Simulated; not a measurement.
Single-point calculation of Cr2O3

System: Cr2O3 (R-3c, 10 atoms in the cell).
Method: DFT PBE+U+D3(BJ), scalar-relativistic, plane waves, PAW, Ueff = 3.7 eV on Cr d, spin-polarised.

The structure derives from an entry of the Crystallography Open Database. Figures and captions count atoms from 1; the log counts them from 0 in places.

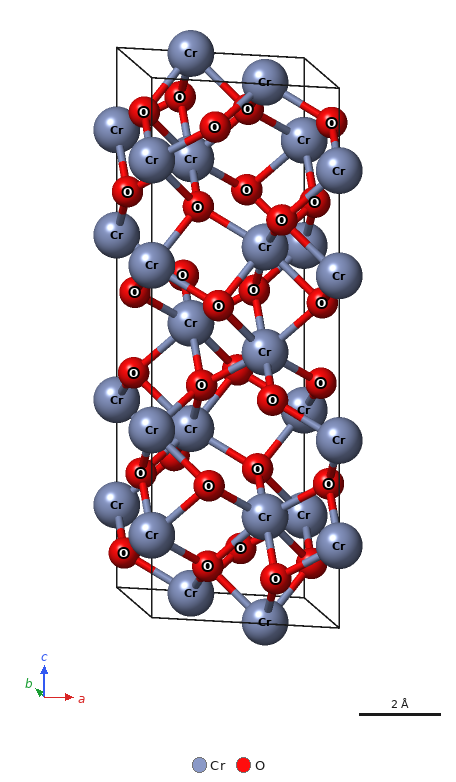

The structure (ball-and-stick view of the cell 3 times as large as that of the calculation, set on its symmetry axes, seen slightly off an axis). An atom can appear more than once, as a periodic image. Near neighbours in the periodic cell (some may lie outside the picture): Cr has 6 O at 1.96 to 2.01 Å; O has 4 Cr at 1.96 to 2.01 Å.

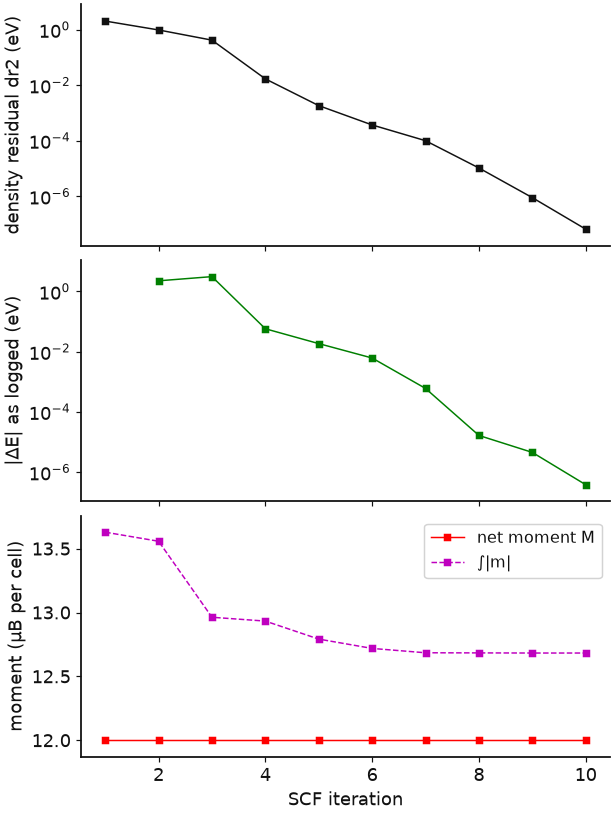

Convergence of the self-consistent field: density residual dr2, size of the energy change and magnetic moment against the SCF iteration. The residual falls at every step. The net moment stays at 12.0 μB per cell.

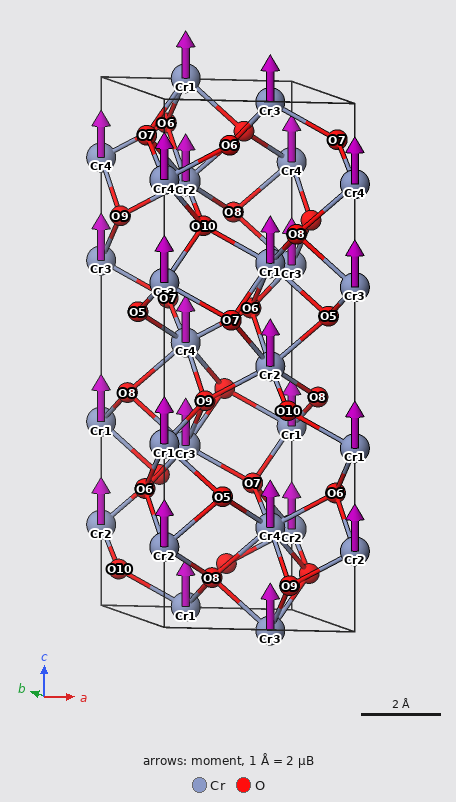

Magnetic moments of the sites as pink arrows (ball-and-stick view of the cell 3 times as large as that of the calculation, set on its symmetry axes, seen slightly off an axis; atoms are numbered from 1 in the order of the input); small moments hardly show. The run is collinear, so the axis drawn is arbitrary. Site moments: all 4 Cr atoms (2.48 μB). They are counted near the atoms and needn't add up to the moment of the cell.

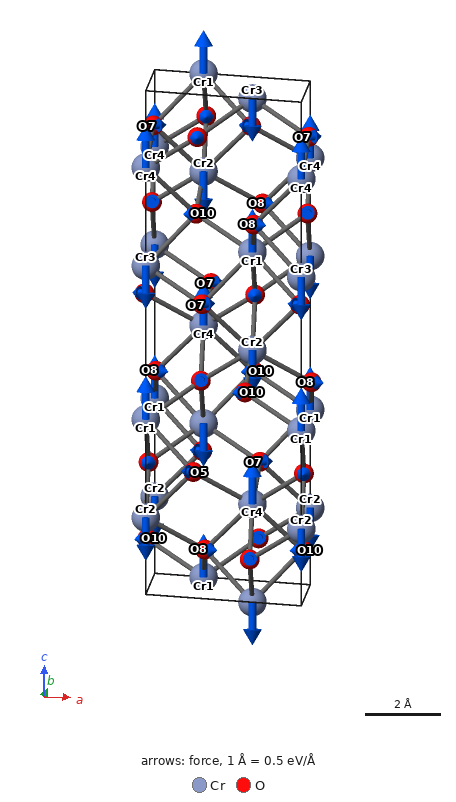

Forces on the atoms as blue arrows (ball-and-stick view of the cell 3 times as large as that of the calculation, set on its symmetry axes, seen at an oblique angle; atoms are numbered from 1 in the order of the input). The largest act on all 4 Cr atoms (0.58 eV/Å); all 6 O atoms (0.20 eV/Å). The geometry is not a stationary point of this energy.

The input and output of the run follow.

### Input
```yaml
crystal:
  lattice:
    - [2.4785, 1.4309626422, 4.5307666667]
    - [-2.4785, 1.4309626422, 4.5307666667]
    - [0.0, -2.8619252844, 4.5307666667]
  atoms:
    - { symbol: Cr, position: [0.34748, 0.34748, 0.34748], spin: 3.0 }
    - { symbol: Cr, position: [0.15252, 0.15252, 0.15252], spin: 3.0 }
    - { symbol: Cr, position: [0.65252, 0.65252, 0.65252], spin: 3.0 }
    - { symbol: Cr, position: [0.84748, 0.84748, 0.84748], spin: 3.0 }
    - { symbol: O, position: [0.5558, 0.9442, 0.25] }
    - { symbol: O, position: [0.25, 0.5558, 0.9442] }
    - { symbol: O, position: [0.9442, 0.25, 0.5558] }
    - { symbol: O, position: [0.4442, 0.0558, 0.75] }
    - { symbol: O, position: [0.75, 0.4442, 0.0558] }
    - { symbol: O, position: [0.0558, 0.75, 0.4442] }
basis:
  ecutwfc: 420
kpoints:
  mp_grid: { grid: [6, 6, 6] }
hamiltonian:
  xc: pbe
  dispersion: d3bj
  hubbard: { sites: [{ species: Cr, l: d, u_eff: 3.7 }] }
scf:
  occupations: { method: gaussian, width: 0.1 }
  lower_state_search: "off"
output:
  forces: true
  stress: true
  eigenvalues: true
  populations: true
magnetization:
  spin_polarized: true
```

Launch command:
```bash
dft run input.yaml --threads 4 --pin off --max-ram 10240MiB --backend cpu --events-out ev --progress --plain --runs-dir out
```

### The program's output
```
Cr: projections on atomic orbitals take those of the free atom [Ne] 3s2 3p6 3d5 4s1, of charge +0.00 (hamiltonian.pseudopotentials.projection_atoms); the dataset's partial waves leave at most 7.0e-7 of an orbital's norm unspanned inside its sphere
O: projections on atomic orbitals take those of the free atom [He] 2s2 2p4, of charge +0.00 (hamiltonian.pseudopotentials.projection_atoms); the dataset's partial waves leave at most 1.9e-8 of an orbital's norm unspanned inside its sphere
Engine: dft, x86_64-unknown-linux-gnu
Pseudopotentials: kind: paw
Pseudopotential: Cr, paw, valence charge 14, recommended cutoff 420 eV (normal), Cr.paw
Pseudopotential: O, paw, valence charge 6, recommended cutoff 420 eV (normal), O.paw
Functional definition: PBE
  parameter kappa = 0.804
  parameter beta = 0.06672455060314922
  exchange = pbe_x(kappa = kappa, mu = beta*pi^2/3)
  correlation = pbe_c(beta = beta)
Crystal: 10 atoms, lattice volume = 96.414 Å³
Basis set: ecut = 420 eV, 1857 PW (Γ), exchange–correlation on 72×72×72 points (8 copies of the dense FFT grid, shifted against one another)
Bands: 63, of which v1, the nominal top of the filled ones, is band 46 counted from 1 (45 counted from 0)
Symmetry: 12 space group operations
Space group: R-3c (ITA 167), of the structure as read, at distance tolerance 4.6e-5 Å
Magnetic group: BNS 167.103 (UNI 1333), of the structure as read, at distance tolerance 4.6e-5 Å
k-points: 32 of 216
Non-local potential: Cr, projectors of the file, l = 0: 3, l = 1: 2, l = 2: 3, l = 3: 1
Non-local potential: O, projectors of the file, l = 0: 2, l = 1: 2, l = 2: 1
PAW form: soft (Blöchl's): semilocal exchange-correlation on the pseudo side does not see the compensation charge
PAW one-centre angular grid: Cr, 590 points (default); XC on 64 Gauss nodes
PAW one-centre angular grid: O, 110 points (default); XC on 64 Gauss nodes
Initial density: superposition of atomic densities (chi_scale 0.1, normalization cell, long waves kept (reshape's long-wave potential 0.01 eV rms))
Starting moments: Σ|m| = 12 μB on 4 of 10 sites
Initial wavefunctions: pseudopotential atomic-orbital guess
Functional: x = pbe(κ = 0.804, μ = 0.2195149727645171), c = pbe(β = 0.06672455060314922)
iter 1 solved again at ethr=2.21e-3 eV; its pass at ethr=3.10e-3 eV (dr2=2.03e0 eV) is discarded
SCF iter   1: F=—  HF=-16908.518180 eV  |F-HF|=—  |Δ(HF+E_count)|=         —  Δρ=6.25e-2 (↑5.82e-2 ↓6.25e-2)  dr2=2.03e0  dr2_m=2.51e0  M=12.000 μB ∫|m|=13.629 μB  β_m=0.30  ethr=2.21e-3  ⟨swp⟩=1.0  Hψ=17575  notcnv=0
Mixer restart at iter 1: flushing history
preconditioner: auto → Resta (q_TF=auto, 2.707 Å⁻¹)  ε∞=7.6  [insulator: Δε(μ)=0.477 eV  Ē_g=11.422 eV  σ=0.100 eV  W_gap=1.00  n_scr=26 (ndim 8)  ℏωp=29.3 eV  f_vac=0.000  D(μ)=0.00/eV (n_scr^D=0)  ε∞_Penn≈7.6]
spin=Collinear: Resta preconditioning applied to the charge; magnetization (m = ρ↑ − ρ↓) channel mixes plain (no charge-response kernel on spin).
spin-set hold released at iteration 1 (the charge has settled, or the pull on large starting moments outlasts its swing): the magnetisation degrees of freedom join the quasi-Newton model from the next iteration; the mixer history was flushed
SCF iter   2: F=—  HF=-16910.767592 eV  |F-HF|=—  |Δ(HF+E_count)|=    2.25e0  Δρ=4.53e-2 (↑4.53e-2 ↓4.29e-2)  dr2=9.71e-1  dr2_m=1.31e0  M=12.000 μB ∫|m|=13.558 μB  β_m=0.65  ethr=2.21e-3  ⟨swp⟩=2.0  Hψ=5118  notcnv=0
SCF iter   3: F=—  HF=-16913.865062 eV  |F-HF|=—  |Δ(HF+E_count)|=    3.10e0  Δρ=1.81e-2 (↑1.81e-2 ↓3.38e-3)  dr2=4.17e-1  dr2_m=5.77e-2  M=12.000 μB ∫|m|=12.963 μB  β_m=0.60  ethr=1.05e-3  ⟨swp⟩=2.2  Hψ=7694  notcnv=0  defer=89
SCF iter   4: F=—  HF=-16913.807606 eV  |F-HF|=—  |Δ(HF+E_count)|=   5.75e-2  Δρ=6.08e-3 (↑5.63e-3 ↓6.08e-3)  dr2=1.68e-2  dr2_m=2.31e-2  M=12.000 μB ∫|m|=12.933 μB  β_m=0.80  ethr=4.54e-4  ⟨swp⟩=2.2  Hψ=6449  notcnv=0  defer=91
SCF iter   5: F=—  HF=-16913.826086 eV  |F-HF|=—  |Δ(HF+E_count)|=   1.85e-2  Δρ=1.58e-3 (↑1.58e-3 ↓1.26e-3)  dr2=1.83e-3  dr2_m=1.16e-3  M=12.000 μB ∫|m|=12.792 μB  β_m=0.83  ethr=1.82e-5  ⟨swp⟩=2.0  Hψ=6637  notcnv=0  defer=114
SCF iter   6: F=—  HF=-16913.832236 eV  |F-HF|=—  |Δ(HF+E_count)|=   6.15e-3  Δρ=5.02e-4 (↑5.02e-4 ↓4.48e-4)  dr2=3.69e-4  dr2_m=1.27e-4  M=12.000 μB ∫|m|=12.719 μB  β_m=0.91  ethr=1.99e-6  ⟨swp⟩=2.0  Hψ=6626  notcnv=0  defer=114
SCF iter   7: F=—  HF=-16913.832837 eV  |F-HF|=—  |Δ(HF+E_count)|=   6.01e-4  Δρ=3.27e-4 (↑3.27e-4 ↓1.09e-4)  dr2=1.00e-4  dr2_m=1.56e-5  M=12.000 μB ∫|m|=12.685 μB  β_m=0.90  ethr=4.01e-7  ⟨swp⟩=2.4  Hψ=6781  notcnv=0  defer=114
SCF iter   8: F=—  HF=-16913.832821 eV  |F-HF|=—  |Δ(HF+E_count)|=   1.65e-5  Δρ=7.37e-5 (↑7.37e-5 ↓5.57e-5)  dr2=1.04e-5  dr2_m=2.37e-7  M=12.000 μB ∫|m|=12.684 μB  β_m=0.95  ethr=1.09e-7  ⟨swp⟩=2.0  Hψ=6341  notcnv=0  defer=114
SCF iter   9: F=—  HF=-16913.832825 eV  |F-HF|=—  |Δ(HF+E_count)|=   4.52e-6  Δρ=1.99e-5 (↑1.99e-5 ↓1.33e-5)  dr2=8.91e-7  dr2_m=2.64e-8  M=12.000 μB ∫|m|=12.683 μB  β_m=0.97  ethr=1.13e-8  ⟨swp⟩=2.0  Hψ=5764  notcnv=0  defer=114
SCF iter  10: F=-16913.832826 eV  HF=-16913.832826 eV  |F-HF|=8.89e-9  |Δ(HF+E_count)|=   3.82e-7  Δρ=6.68e-6 (↑6.68e-6 ↓2.69e-6)  dr2=6.53e-8  dr2_m=6.03e-9  M=12.000 μB ∫|m|=12.683 μB  ethr=1.09e-10  ⟨swp⟩=7.8  Hψ=15194  notcnv=0
SCF 1 converged in 10 iterations: F = -16913.832826 eV  dr2 = 6.53e-8
  greatest PAW one-centre occupation: 1.000 electrons in one spin orbital (limit 2), on the Cr atom at site 2 (counted from 0), in its partial waves of l = 0
SCF converged after 10 iterations
Magnetization: 12.0000 μB (52.0000 up, 40.0000 down)
Absolute magnetization: 12.6829 μB (∫|ρ↑−ρ↓|, with the PAW one-centre terms)
Spin contamination: 0.1261 ħ² per cell (⟨S²⟩ above its minimum at these occupations)
Per-site moments (μB) at R_I (Å): [(2.4811569042293455, 0.8102986105629197), (2.481156904229349, 0.8102986105629199), (2.481156904229346, 0.81029861056292), (2.4811569042293473, 0.81029861056292), (-0.045762127792006634, 0.81029861056292), (-0.04576212779200623, 0.81029861056292), (-0.04576212779200622, 0.81029861056292), (-0.04576212779200687, 0.8102986105629199), (-0.045762127792006675, 0.8102986105629197), (-0.04576212779200696, 0.8102986105629199)]
Free energy (F): -16913.832826 eV
Harris-Foulkes:  -16913.832826 eV  (|F-HF|=8.89e-9)
Internal energy: -16913.832826 eV  (E = F + TS)
E sigma→0 (E₀):  -16913.832826 eV
Fermi energy:    12.926557 eV
--- Per-component energies (eV) ---
  E_band       = -880.246834
  E_kinetic    = 2417.684503
  E_local      = -7877.603872  (includes V_loc(G=0)·N_el)
  E_nonlocal   = 611.415820
  E_hartree    = 3214.065573
  E_xc         = -998.459593
  E_vxc        = -1273.612621  (∫ρ·V_xc dr)
  E_hubbard    = 7.835559  (on-site DFT+U / exact-exchange correction)
  E_vhub       = -16.339146  (the Hubbard potential's part of the band-sum identity)
  E_paw        = -5731.901299  (= ΣΔE_a)
  E_vpaw       = -1169.927755  (= ΣTr[D̂ρ^β])
  E_aug_tail   = 0.016503  (compensation charges beyond the density's cutoff)
  E_ewald      = -8554.735299
  E_disp       = -2.150723  (pairwise vdW)
  E_smearing   = -0.000000  (= −TS)
  E_closure    = -0.000000  (closes the sum)
  Σ components = -16913.832826   (vs F -16913.832826, Δ=0.00e0)
--- Forces (eV/Å), atoms counted from 1 ---
  atom   1  Cr    -0.00000000     0.00000000     0.58437346
  atom   2  Cr     0.00000000    -0.00000000    -0.58437346
  atom   3  Cr     0.00000000    -0.00000000    -0.58437346
  atom   4  Cr    -0.00000000     0.00000000     0.58437346
  atom   5  O     -0.19669475     0.00000000    -0.00000000
  atom   6  O      0.09834738    -0.17034265     0.00000000
  atom   7  O      0.09834738     0.17034265    -0.00000000
  atom   8  O      0.19669475     0.00000000     0.00000000
  atom   9  O     -0.09834738     0.17034265    -0.00000000
  atom  10  O     -0.09834738    -0.17034265     0.00000000
  max |Σ_I F_I| component: 3.34e-16 eV/Å
--- Stress (GPa, compression-positive) ---
        8.699185       0.000000      -0.000000
        0.000000       8.699185       0.000000
       -0.000000       0.000000       8.260057
  P = ⅓ Tr σ = 8.5528 GPa (85.528 kbar)
--- Band table (eV; the first three rows and the last of 64) ---
  k-point 0 ↑: bands = ["-60.8368", "-60.8178", "-60.8175", "-60.7932", "-32.2881", "-32.2380", "-32.2291", "-32.2291", "-32.2013", "-32.2013", "-32.1133", "-32.1133", "-32.1084", "-32.1084", "-32.0774", "-32.0688", "-7.4658", "-5.7828", "-5.7828", "-5.7736", "-5.6489", "-5.6489", "4.4856", "5.2720", "5.2720", "5.6844", "5.7209", "5.7209", "6.5197", "6.9477", "6.9477", "7.4246", "7.4246", "7.9768", "8.9547", "8.9798", "8.9798", "9.1850", "9.1850", "9.2740", "9.4376", "9.5610", "9.5610", "10.1274", "10.3608", "10.3608", "10.4815", "10.4815", "11.2615", "11.5538", "11.5538", "11.6788", "14.3332", "14.3332", "14.4165", "14.4165", "16.0489", "16.0489", "16.2369", "16.2369", "17.4840", "20.8947", "23.4566"]
  k-point 1 ↑: bands = ["-60.8355", "-60.8203", "-60.8157", "-60.7947", "-32.2851", "-32.2405", "-32.2290", "-32.2251", "-32.2055", "-32.1942", "-32.1185", "-32.1153", "-32.1103", "-32.1063", "-32.0776", "-32.0683", "-7.3463", "-5.8445", "-5.7842", "-5.7823", "-5.7031", "-5.6703", "4.6007", "5.2843", "5.3338", "5.5689", "5.6031", "5.8293", "6.5586", "6.9871", "7.1506", "7.3498", "7.4133", "8.2911", "8.5847", "8.7290", "8.8683", "9.0176", "9.1526", "9.1964", "9.3794", "9.7300", "9.8522", "10.0143", "10.1903", "10.3475", "10.6181", "10.7585", "11.2533", "11.3846", "11.4488", "11.6675", "14.3939", "14.4227", "14.4660", "14.6187", "15.8972", "15.9286", "16.0970", "16.1239", "18.0164", "21.4097", "22.9999"]
  k-point 2 ↑: bands = ["-60.8326", "-60.8248", "-60.8117", "-60.7992", "-32.2753", "-32.2482", "-32.2278", "-32.2163", "-32.2116", "-32.1820", "-32.1364", "-32.1209", "-32.1050", "-32.1025", "-32.0772", "-32.0701", "-7.0195", "-6.1333", "-5.7951", "-5.7824", "-5.7421", "-5.7167", "4.7779", "5.2821", "5.4720", "5.5257", "5.7263", "5.8660", "6.6354", "6.8774", "7.3237", "7.4012", "7.7389", "7.9648", "8.2557", "8.4817", "8.5894", "8.8325", "8.8665", "9.2590", "9.3401", "9.3991", "10.1387", "10.3004", "10.5708", "10.6276", "10.7314", "10.9419", "10.9730", "11.0581", "11.3950", "11.4968", "14.6074", "14.6410", "14.7418", "15.0515", "15.4802", "15.5291", "15.7819", "15.8892", "19.2870", "21.9147", "22.6827"]
  k-point 31 ↓: bands = ["-57.7172", "-57.7172", "-57.6873", "-57.6873", "-29.2228", "-29.2228", "-29.1813", "-29.1813", "-29.1813", "-29.1813", "-29.0539", "-29.0539", "-29.0539", "-29.0539", "-29.0384", "-29.0384", "-6.6333", "-6.6333", "-5.6867", "-5.6867", "-5.6867", "-5.6867", "6.7744", "6.7744", "6.9322", "6.9322", "6.9322", "6.9322", "7.6791", "7.6791", "7.8842", "7.8842", "7.8842", "7.8842", "9.2207", "9.2207", "9.6459", "9.6459", "9.6459", "9.6459", "15.9202", "15.9202", "15.9202", "15.9202", "16.0029", "16.0029", "16.0860", "16.0860", "16.0860", "16.0860", "16.6583", "16.6583", "17.1699", "17.1699", "17.1699", "17.1699", "17.5337", "17.5337", "17.5337", "17.5337", "20.5667", "20.5667", "25.3447"]
Occupation matrices written to [file]
--- Löwdin populations: 10 sites ---
  site symbol       q [e]    m [muB]
     0     Cr     12.7063     3.0145
     1     Cr     12.7063     3.0145
     2     Cr     12.7063     3.0145
     3     Cr     12.7063     3.0145
     4      O      6.7849    -0.0383
     5      O      6.7849    -0.0383
     6      O      6.7849    -0.0383
     7      O      6.7849    -0.0383
     8      O      6.7849    -0.0383
     9      O      6.7849    -0.0383
  spilling = 0.005060 (of n_electrons = 92.000000)
```

### Key numbers

```json
{"quantity": "outcome", "value": "converged"}
{"quantity": "space group (tolerance 0.01 Å)", "value": "R-3c (167)"}
{"quantity": "electrons treated", "value": "92"}
{"quantity": "free energy", "value": "−16913.8328 eV"}
{"quantity": "Fermi energy", "value": "12.927 eV"}
{"quantity": "gap on the k-point mesh", "value": "2.50 eV"}
{"quantity": "net moment of the cell", "value": "12.00 μB"}
{"quantity": "integrated absolute moment", "value": "12.68 μB"}
{"quantity": "pressure", "value": "8.55 GPa"}
{"quantity": "largest force (length of the vector)", "value": "0.584 eV/Å"}
{"quantity": "hardware", "value": "4 threads of AMD EPYC (Zen 5), 16 GiB of memory available, shared host"}
{"quantity": "wall time", "value": "3.6 s (CPU time 13 s)"}
{"quantity": "peak memory", "value": "0.78 GiB"}
```

### Remarks

The electronic state found may not be the lowest one. The cell is under a pressure of 8.6 GPa at this level, so it is not at its equilibrium volume.
